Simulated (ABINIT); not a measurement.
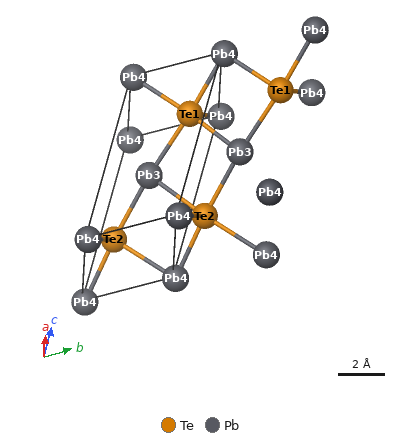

Fig. 1: The structure as given in the input (ball-and-stick view of the cell of the calculation, set on other vectors, repeated 1 × 2 × 1, seen at an oblique angle; atoms are numbered from 1 in the order of the input).

# Run report: PbTe, dielectric calculation (part 1 of 3)

PbTe (P1, 4 atoms in the cell), computed with Kohn-Sham DFT of a periodic cell, PBE, JTH PAW PBE v2.0 sp, no spin polarisation (ABINIT 10.8.3).

The structure derives from an entry of the Crystallography Open Database.

Input file:
```
# Datasets
ndtset 3

# Pseudopotentials
pp_dirpath "./"
pseudos "Te.GGA_PBE-JTH.xml, Pb.GGA_PBE-JTH_sp.xml"

# Structure
acell 4.5636671658 4.5636671658 7.9045034 Angstrom
rprim
     0.0000000000    -0.7071067812    -0.7071067812
    -0.7071067812     0.0000000000    -0.7071067812
     0.4082482905     0.4082482905    -0.8164965809
ntypat 2
znucl 52 82
natom 4
typat 1 1 2 2
chkprim 0
chksymtnons 0
tolsym 1.0e-6
xred
   0.7824474900   0.7206917500   0.7518255400
   0.2175525100   0.2793082500   0.2481744600
   0.4664678900   0.5101633500   0.5054786800
   0.0335321100   0.9898366500   0.9945213200

# Plane-wave basis
ecut 299.325249 eV
pawecutdg 22.0
pawxcdev 0

# k points
ngkpt 6 6 4
nshiftk 1
shiftk 0.0 0.0 0.0

# Exchange and correlation
ixc 11

# Bands and occupations
nband 10
occopt 1

# SCF cycle
nstep 80
diemac 6.0

# Output
prteig 0
prtebands 0
prtwf 0
prtden 0
prtpot 0

# Dataset 1: ground state
kptopt1 1
tolvrs1 1.0e-11
prtwf1 1
tolwfr1 1.0e-15

# Dataset 2: derivatives of the wave functions by k
iscf2 -3
rfelfd2 2
rfdir2 1 1 1
getwfk2 1
kptopt2 2
nqpt2 1
qpt2 0.0 0.0 0.0
tolwfr2 1.0e-18
prtwf2 1

# Dataset 3: response at q = 0 to electric field
rfelfd3 3
rfdir3 1 1 1
getwfk3 1
getddk3 2
kptopt3 2
nqpt3 1
qpt3 0.0 0.0 0.0
tolvrs3 1.0e-8
```

File mrgddb.in:
```
merged_DDB
TePb
2
runo_DS1_DDB
runo_DS3_DDB
```

File anaddb.abi:
```
ddb_filepath "merged_DDB"
output_file "anaddb.abo"
outdata_prefix "ana"
asr 2
chneut 1
dipdip 1
dieflag 2
enunit 0
```

Command:
```bash
abinit run.abi > log 2>&1
mrgddb < mrgddb.in > mrgddb.log 2>&1
anaddb anaddb.abi > anaddb.log 2>&1
```

Log:
```
.Version 10.8.3 of ABINIT
 DATASET    1 : space group P1 (#  1); Bravais aP (primitive triclinic)
================================================================================
 Values of the parameters that define the memory need for DATASET  1.
     intxc =       0    ionmov =       0      iscf =      17    lmnmax =      13
     lnmax =       5     mgfft =      48  mpssoang =       3    mqgrid =    3001
     natom =       4  nloc_mem =       2    nspden =       1   nspinor =       1
    nsppol =       1      nsym =       1    n1xccc =       1    ntypat =       2
    occopt =       1   xclevel =       2
       mpw =        1603          nfft =       34992          nkpt =          76
 PAW method is used; the additional fine FFT grid is defined by:
   mgfftf=        64    nfftf =    102400
================================================================================
================================================================================

 DATASET    2 : space group P1 (#  1); Bravais aP (primitive triclinic)
================================================================================
 Values of the parameters that define the memory need for DATASET  2 (RF).
     intxc =       0      iscf =      -3    lmnmax =      13     lnmax =       5
     mgfft =      48  mpssoang =       3    mqgrid =    3001     natom =       4
  nloc_mem =       2    nspden =       1   nspinor =       1    nsppol =       1
      nsym =       1    n1xccc =       1    ntypat =       2    occopt =       1
   xclevel =       2
      nfft =       34992          nkpt =          76
================================================================================
================================================================================

 DATASET    3 : space group P1 (#  1); Bravais aP (primitive triclinic)
================================================================================
 Values of the parameters that define the memory need for DATASET  3 (RF).
     intxc =       0      iscf =       7    lmnmax =      13     lnmax =       5
     mgfft =      48  mpssoang =       3    mqgrid =    3001     natom =       4
  nloc_mem =       2    nspden =       1   nspinor =       1    nsppol =       1
      nsym =       1    n1xccc =       1    ntypat =       2    occopt =       1
   xclevel =       2
      nfft =       34992          nkpt =          76
================================================================================
================================================================================

--------------------------------------------------------------------------------
------------- Echo of variables that govern the present computation ------------
--------------------------------------------------------------------------------
 -outvars: echo values of preprocessed input variables --------
            acell      8.6240810732E+00  8.6240810732E+00  1.4937346587E+01 Bohr
              amu      1.27600000E+02  2.07200000E+02
          chkprim           0
      chksymtnons           0
           diemac      6.00000000E+00
             ecut      1.10000000E+01 Hartree
           getddk1          0
           getddk2          0
           getddk3          2
           getwfk1          0
           getwfk2          1
           getwfk3          1
             iscf1         17
             iscf2         -3
             iscf3          7
                       outvar_i_n : Printing only first  50 k-points.
              ixc          11
           jdtset        1    2    3
                       outvar_i_n : Printing only first  50 k-points.
           kptopt1          1
           kptopt2          2
           kptopt3          2
         kptrlatt        6    0    0      0    6    0      0    0    4
          kptrlen      5.17444864E+01
            natom           4
            nband          10
           ndtset           3
            ngfft          27      27      48
          ngfftdg          40      40      64
             nkpt          76
             nqpt1          0
             nqpt2          1
             nqpt3          1
            nstep          80
             nsym           1
           ntypat           2
        optdriver1          0
        optdriver2          1
        optdriver3          1
        pawecutdg      2.20000000E+01 Hartree
         pawxcdev           0
           prtden           0
        prtebands           0
           prteig           0
            prtwf1          1
            prtwf2          1
            prtwf3          0
           rfelfd1          0
           rfelfd2          2
           rfelfd3          3
            rprim      0.0000000000E+00 -7.0710678120E-01 -7.0710678120E-01
                      -7.0710678120E-01  0.0000000000E+00 -7.0710678120E-01
                       4.0824829050E-01  4.0824829050E-01 -8.1649658090E-01
          spgroup           1
           tolsym      1.00000000E-06
           tolvrs1     1.00000000E-11
           tolvrs2     0.00000000E+00
           tolvrs3     1.00000000E-08
           tolwfr1     1.00000000E-15
           tolwfr2     1.00000000E-18
           tolwfr3     0.00000000E+00
            typat      1  1  2  2
           useylm           1
                       outvars : Printing only first  50 k-points.
           xangst      1.0046874050E-01 -9.8817032484E-02 -9.7029123626E+00
                      -1.0046874028E-01  9.8817032708E-02 -3.2050876374E+00
                      -1.5117429977E-02  1.2588781945E-01 -6.4139484122E+00
                       1.5117430314E-02  3.1011121810E+00 -9.7210515877E+00
            xcart      1.8985840376E-01 -1.8673712797E-01 -1.8335846989E+01
                      -1.8985840334E-01  1.8673712839E-01 -6.0567378441E+00
                      -2.8567802384E-02  2.3789350134E-01 -1.2120605885E+01
                       2.8567803020E-02  5.8602527077E+00 -1.8370125157E+01
             xred      7.8244749000E-01  7.2069175000E-01  7.5182554000E-01
                       2.1755251000E-01  2.7930825000E-01  2.4817446000E-01
                       4.6646789000E-01  5.1016335000E-01  5.0547868000E-01
                       3.3532110000E-02  9.8983665000E-01  9.9452132000E-01
            znucl       52.00000   82.00000

================================================================================

 chkinp: Checking input parameters for consistency, jdtset=   1.

 chkinp: Checking input parameters for consistency, jdtset=   2.

 chkinp: Checking input parameters for consistency, jdtset=   3.

================================================================================
== DATASET  1 ==================================================================

--- !DatasetInfo
iteration_state: {dtset: 1, }
dimensions: {natom: 4, nkpt: 76, mband: 10, nsppol: 1, nspinor: 1, nspden: 1, mpw: 1603, }
cutoff_energies: {ecut:  11.0, pawecutdg:  22.0, }
electrons: {nelect:   2.00000000E+01, charge:   0.00000000E+00, occopt:   1.00000000E+00, tsmear:   1.00000000E-02, }
meta: {optdriver: 0, ionmov: 0, optcell: 0, iscf: 17, paral_kgb: 0, }
...

 Exchange-correlation functional for the present dataset will be:
  GGA: Perdew-Burke-Ernzerhof functional - ixc=11
  J.P.Perdew, K.Burke, M.Ernzerhof, PRL 77, 3865 (1996)

 Real(R)+Recip(G) space primitive vectors, cartesian coordinates (Bohr,Bohr^-1):
 R(1)=  0.0000000 -6.0981462 -6.0981462  G(1)=  0.0409961 -0.1229882 -0.0409961
 R(2)= -6.0981462  0.0000000 -6.0981462  G(2)= -0.1229882  0.0409961 -0.0409961
 R(3)=  6.0981462  6.0981462-12.1962924  G(3)=  0.0409961  0.0409961 -0.0409961
 Unit cell volume ucvol=  9.0709650E+02 bohr^3
 Angles (23,13,12)=  7.32213451E+01  7.32213451E+01  6.00000000E+01 degrees

 Coarse grid specifications (used for wave-functions):

 getcut: wavevector=  0.0000  0.0000  0.0000  ngfft=  27  27  48
         ecut(hartree)=     11.000   => boxcut(ratio)=   2.02153

 Fine grid specifications (used for densities):

 getcut: wavevector=  0.0000  0.0000  0.0000  ngfft=  40  40  64
         ecut(hartree)=     22.000   => boxcut(ratio)=   2.02972

--- Pseudopotential description ------------------------------------------------
- pspini: atom type   1  psp file is ./Te.GGA_PBE-JTH.xml
 Pseudopotential format is: paw10
 basis_size (lnmax)=  4 (lmn_size=  8), orbitals=   0   0   1   1
 Spheres core radius: rc_sph= 2.31107438
 Shapefunction is SIN type: shapef(r)=[sin(pi*r/rshp)/(pi*r/rshp)]**2
 Radius for shape functions =  2.10488624
 Compensation charge density is not taken into account in XC energy/potential

- pspini: atom type   2  psp file is ./Pb.GGA_PBE-JTH_sp.xml
 Pseudopotential format is: paw10
 basis_size (lnmax)=  5 (lmn_size= 13), orbitals=   0   0   1   1   2
 Spheres core radius: rc_sph= 2.91365156
 Shapefunction is SIN type: shapef(r)=[sin(pi*r/rshp)/(pi*r/rshp)]**2
 Radius for shape functions =  2.21205640
 Compensation charge density is not taken into account in XC energy/potential

   6.04050613E+03                                ecore*ucvol(ha*bohr**3)
--------------------------------------------------------------------------------

================================================================================

--- !BeginCycle
iteration_state: {dtset: 1, }
solver: {iscf: 17, nstep: 80, nline: 4, wfoptalg: 10, }
tolerances: {tolwfr: 1.00E-15, tolvrs: 1.00E-11, }
...

     iter   Etot(hartree)      deltaE(h)  residm     nres2
 ETOT  1  -23.762541842122    -2.376E+01 9.153E-02 2.781E-01
 ETOT  2  -24.084344210463    -3.218E-01 3.035E-02 2.507E-01
 ETOT  3  -24.084341026127     3.184E-06 4.016E-02 6.805E-02
 ETOT  4  -24.085393682018    -1.053E-03 2.632E-03 5.699E-03
 ETOT  5  -24.085499417189    -1.057E-04 1.175E-04 1.398E-04
 ETOT  6  -24.085503535566    -4.118E-06 1.576E-05 2.895E-05
 ETOT  7  -24.085504221798    -6.862E-07 1.177E-06 3.763E-06
 ETOT  8  -24.085504306199    -8.440E-08 1.603E-06 6.072E-07
 ETOT  9  -24.085504343868    -3.767E-08 1.483E-07 7.204E-08
 ETOT 10  -24.085504355126    -1.126E-08 1.535E-07 9.366E-09
 ETOT 11  -24.085504358673    -3.547E-09 2.328E-08 1.367E-09
 ETOT 12  -24.085504359794    -1.121E-09 1.526E-08 3.203E-10
 ETOT 13  -24.085504360189    -3.949E-10 3.643E-09 1.297E-10
 ETOT 14  -24.085504360330    -1.412E-10 2.029E-09 2.896E-11
 ETOT 15  -24.085504360382    -5.155E-11 5.773E-10 1.007E-11
 ETOT 16  -24.085504360401    -1.910E-11 3.200E-10 1.807E-12
 ETOT 17  -24.085504360408    -7.226E-12 9.152E-11 1.054E-12
 ETOT 18  -24.085504360411    -3.062E-12 5.049E-11 8.665E-14
 ETOT 19  -24.085504360412    -1.371E-12 1.466E-11 9.636E-14
 ETOT 20  -24.085504360413    -2.629E-13 7.985E-12 1.820E-14
 ETOT 21  -24.085504360413    -2.132E-13 2.362E-12 5.197E-14
 ETOT 22  -24.085504360413     2.984E-13 1.211E-12 6.105E-14
 ETOT 23  -24.085504360413    -7.816E-13 3.904E-13 8.317E-15
 ETOT 24  -24.085504360413     5.080E-13 2.009E-13 6.172E-15
 ETOT 25  -24.085504360413    -4.370E-13 6.479E-14 4.124E-15
 ETOT 26  -24.085504360413     4.370E-13 3.399E-14 6.201E-15
 ETOT 27  -24.085504360413     1.776E-14 1.078E-14 7.339E-15
 ETOT 28  -24.085504360413     3.375E-13 5.154E-15 2.799E-15
 ETOT 29  -24.085504360413    -2.167E-13 1.540E-15 4.470E-16
 ETOT 30  -24.085504360413    -6.892E-13 9.717E-16 8.946E-17

 At SCF step   30  max residual=  9.72E-16 < tolwfr=  1.00E-15 AND nres2   =  8.95E-17 < tolvrs=  1.00E-11 =>converged.

 Cartesian components of stress tensor (hartree/bohr^3)
  sigma(1 1)= -9.92165631E-05  sigma(3 2)=  3.78419821E-06
  sigma(2 2)= -1.28354608E-04  sigma(3 1)= -4.20711145E-08
  sigma(3 3)= -7.75015857E-05  sigma(2 1)= -8.63333014E-06

--- !ResultsGS
iteration_state: {dtset: 1, }
comment   : Summary of ground state results
lattice_vectors:
- [  0.0000000,  -6.0981462,  -6.0981462, ]
- [ -6.0981462,   0.0000000,  -6.0981462, ]
- [  6.0981462,   6.0981462, -12.1962924, ]
lattice_lengths: [   8.62408,    8.62408,   14.93735, ]
lattice_angles: [ 73.221,  73.221,  60.000, ] # degrees, (23, 13, 12)
lattice_volume:   9.0709650E+02
convergence: {deltae: -6.892E-13, res2:  8.946E-17, residm:  9.717E-16, diffor: null, }
etotal    :  -2.40855044E+01
entropy   :   0.00000000E+00
fermie    :  -1.46876441E-01
cartesian_stress_tensor: # hartree/bohr^3
- [ -9.92165631E-05,  -8.63333014E-06,  -4.20711145E-08, ]
- [ -8.63333014E-06,  -1.28354608E-04,   3.78419821E-06, ]
- [ -4.20711145E-08,   3.78419821E-06,  -7.75015857E-05, ]
pressure_GPa:   2.9919E+00
xred      :
- [  7.8245E-01,   7.2069E-01,   7.5183E-01, Te]
- [  2.1755E-01,   2.7931E-01,   2.4817E-01, Te]
- [  4.6647E-01,   5.1016E-01,   5.0548E-01, Pb]
- [  3.3532E-02,   9.8984E-01,   9.9452E-01, Pb]
cartesian_forces: # hartree/bohr
- [ -8.66056385E-03,   1.30825980E-02,   1.61683535E-03, ]
- [  9.66941756E-03,  -5.78829897E-03,  -2.35815753E-03, ]
- [ -1.77078233E-03,  -1.29751700E-02,   2.16587652E-04, ]
- [  7.61928622E-04,   5.68087098E-03,   5.24734525E-04, ]
force_length_stats: {min:   5.75570818E-03, max:   1.57725678E-02, mean:   1.15347778E-02, }
...

 Integrated electronic density in atomic spheres:
 ------------------------------------------------
 Atom  Sphere_radius  Integrated_density
    1        2.31107          3.14820934
    2        2.31107          3.13222476
    3        2.91365          2.56370453
    4        2.91365          2.57344553

================================================================================

 ----iterations are completed or convergence reached----

 Mean square residual over all n,k,spin=   45.688E-17; max=  97.167E-17
 reduced coordinates (array xred) for    4 atoms
       0.782447490000      0.720691750000      0.751825540000
       0.217552510000      0.279308250000      0.248174460000
       0.466467890000      0.510163350000      0.505478680000
       0.033532110000      0.989836650000      0.994521320000
 rms dE/dt=  5.3560E-02; max dE/dt=  9.2568E-02; dE/dt below (all hartree)
    1       0.089638923306     -0.042954156906     -0.007243783968
    2      -0.049678653339      0.044584661992     -0.052425377308
    3      -0.077804071299     -0.009478177051      0.092567569984
    4       0.037842319171      0.007845789339     -0.032886288145

 cartesian coordinates (angstrom) at end:
    1      0.10046874050116    -0.09881703248359    -9.70291236261466
    2     -0.10046874027669     0.09881703270807    -3.20508763735169
    3     -0.01511742997689     0.12588781944647    -6.41394841218035
    4      0.01511743031361     3.10111218096721    -9.72105158769222
```

Run time: the ABINIT run behind this (4 atoms in its input) took 10 min (wall time) on one thread of Arm Neoverse V1. The host was shared, so the time is rough.
